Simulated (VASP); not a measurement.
**Ca: density, localisation and related maps**

```
Ca
1.0
     4.48000    0.00000    0.00000
     0.00000    4.48000    0.00000
     0.00000    0.00000    4.48000
Ca
2
Direct
  0.00000 0.00000 0.00000
  0.50000 0.50000 0.50000
```

Space group Im-3m.

Theory: VASP, Kohn-Sham DFT of a periodic cell, PBE, VASP PAW PBE potentials, recommended.

The density is the valence pseudo-density of a PAW calculation; it isn't the true density close to the nuclei.

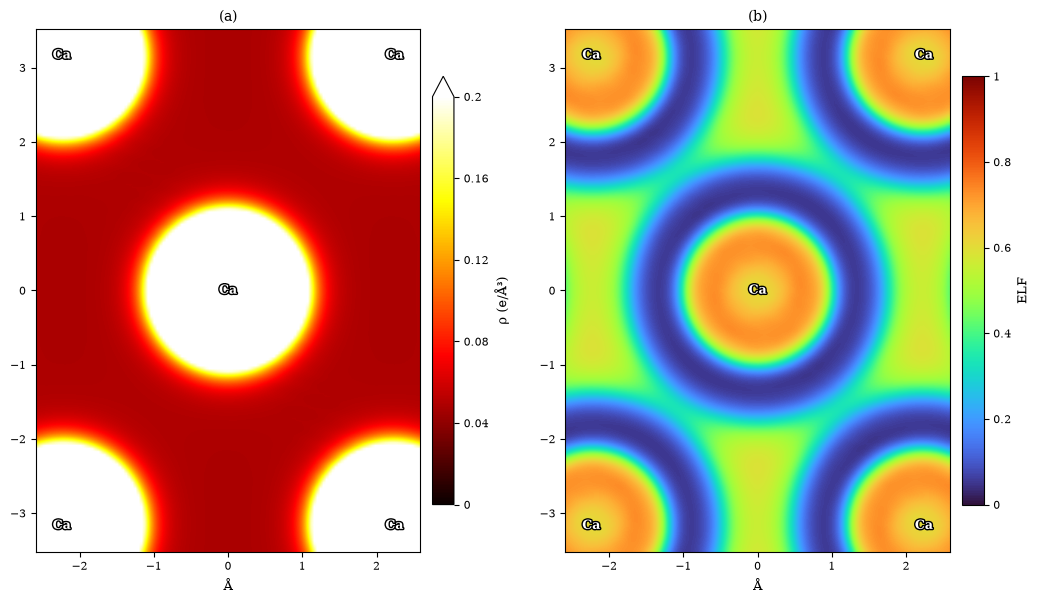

Figure 1. (a) valence charge density (pseudo); (b) electron localisation function on the (11̄0) plane of the conventional cell.

**What does the map show?**

The section cuts through Ca sites. Ca–Ca (3.88 Å): ρ is about 0.05 e/Å³ halfway; the ELF is about 0.35 at the midpoint: no shared electron pair shows on this line. Between the atoms the lowest density in this plane is 0.05 e/Å³. The features right at Ca lie inside the PAW spheres, where the map follows smoothed inner orbitals and isn't to be read closely.

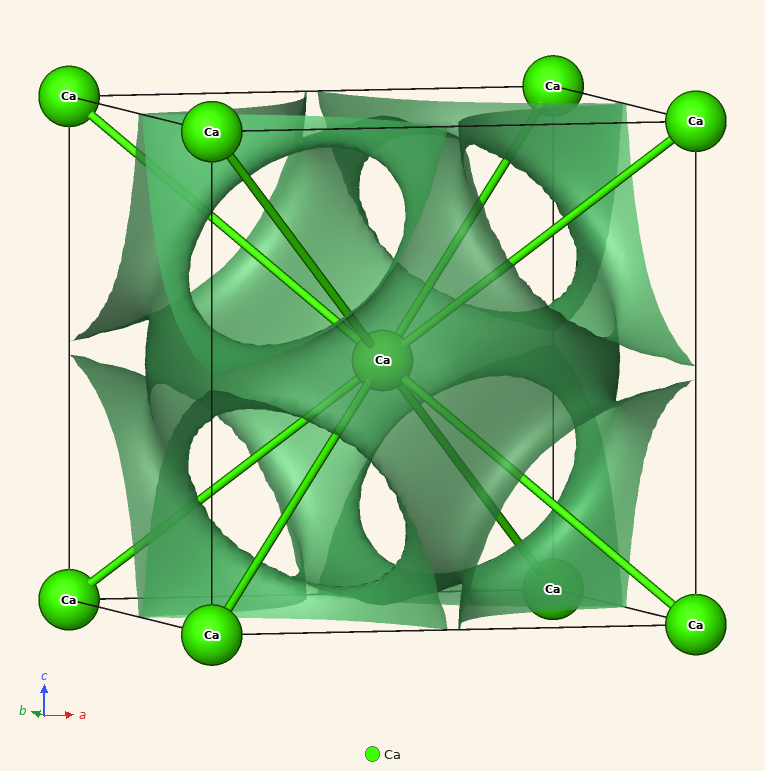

Figure 2. Isosurface of the ELF at 0.55 (green), seen at an oblique angle. Core shells and regions of very low density are left out. Sticks mark near contacts.

**Describe the localisation domains.**

At this value the surface marks out one network that runs through the whole crystal, counted in one cell of 2 atoms. Any copies at cell faces, edges or corners count once. There are no localised bonds or lone pairs at this value.

The PBE single point behind this took 10 s of wall time on one MPI rank of Intel Xeon Platinum 8488C (Sapphire Rapids). Command: `mpirun -np 1 vasp_std > vasp.out`. The host was shared with other jobs, which can slow a run.
